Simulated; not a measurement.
# La on the Sn site in SnO₂: how the atoms around it move

La on the Sn site in SnO₂, a crystal with space group P4₂/mnm: charge state +1, in a supercell of 72 atoms. The atoms were relaxed with r²SCAN.

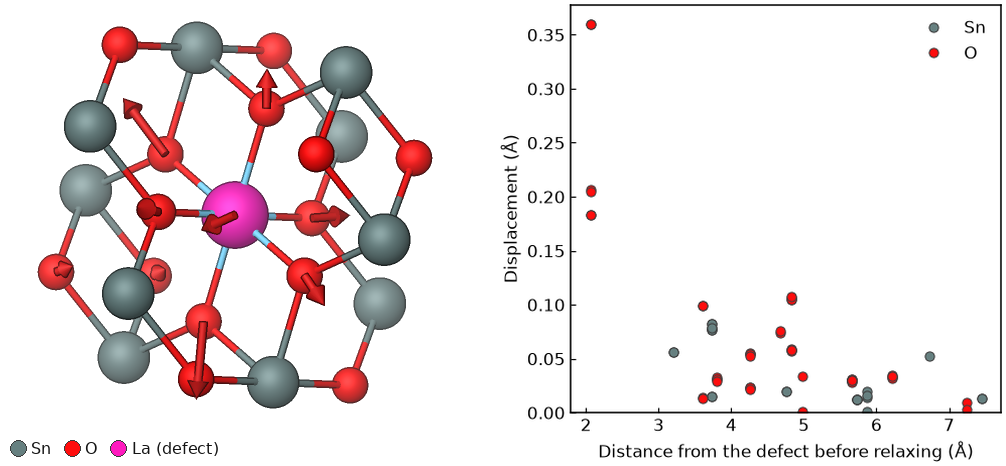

Left: the surroundings of the defect before relaxing, with arrows 4 times as long as the displacements. Right: how far each other atom moves.

The nearest neighbours of the La atom are six O. Their distance from it grows from 2.06 to 2.32 Å on average. They don't all do so alike: afterwards they lie between 2.27 and 2.38 Å away. La itself leaves the site's centre by 0.22 Å. The largest displacement of another atom is 0.36 Å; beyond 4.8 Å, half the shortest distance between a defect and its periodic image, no atom moves by more than 0.11 Å.

Run time: 6.1 min on 4 threads of Arm Neoverse V1, shared host (relaxation of atoms, r2SCAN, LaSn23O48, 72 atoms, charge +1, k-mesh 1×1×1, cutoff 500 eV).
